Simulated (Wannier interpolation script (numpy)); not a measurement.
# InP: spin Hall effect against filling

InP (space group F4̄3m, No. 216); a = 5.861 Å. The sum runs over 92 × 92 × 92 k-points of a Wannier model, built from a PBE run with spin–orbit coupling in the unnamed code on 4 × 4 × 4 points, with Fermi occupations at 300 K. Here σ^z_xy means spin along z carried along x by a field along y, in units of (ħ/e) S/cm; papers that use ħ/2e print twice the number. In this cubic crystal one number holds for every such set of perpendicular axes, up to the sign. The zero of the axis lies in the band gap.

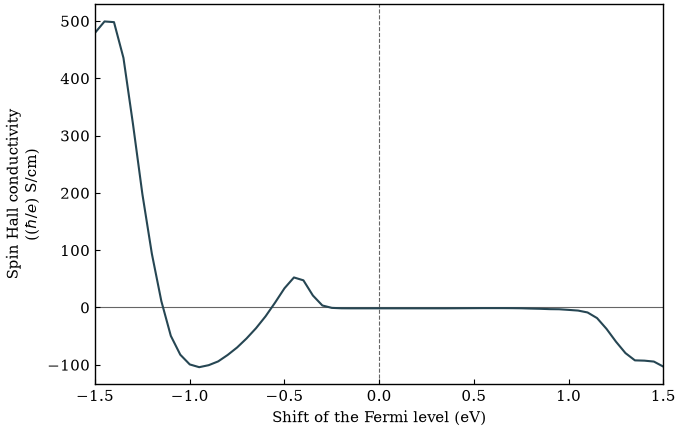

Inside the gap, at zero, the spin Hall conductivity is −2 (ħ/e) S/cm: a filled set of bands can carry spin current without charge current. The sign changes at about −1.15, −0.55 and −0.25 eV. The curve lies farthest from zero at −1.45 eV, with 499 (ħ/e) S/cm. The curve passes so near zero there that another potential could turn the sign. Small kinks in the curve can come from the finite mesh. Shifting the Fermi level leaves the bands as they are, which real doping does only roughly. Impurity scattering (skew scattering, side jump) isn't included.

Unless a measurement is named, the values are calculated.

Measured cost: 9.7 s on 4 threads of Intel Xeon 6975P-C (Granite Rapids), shared host (Wannier interpolation script, sums over meshes up to 92×92×92, PBE, spin-orbit, InP, 2 atoms, k-mesh 4×4×4, cutoff 420 eV). The earlier runs whose files it reads are not counted.
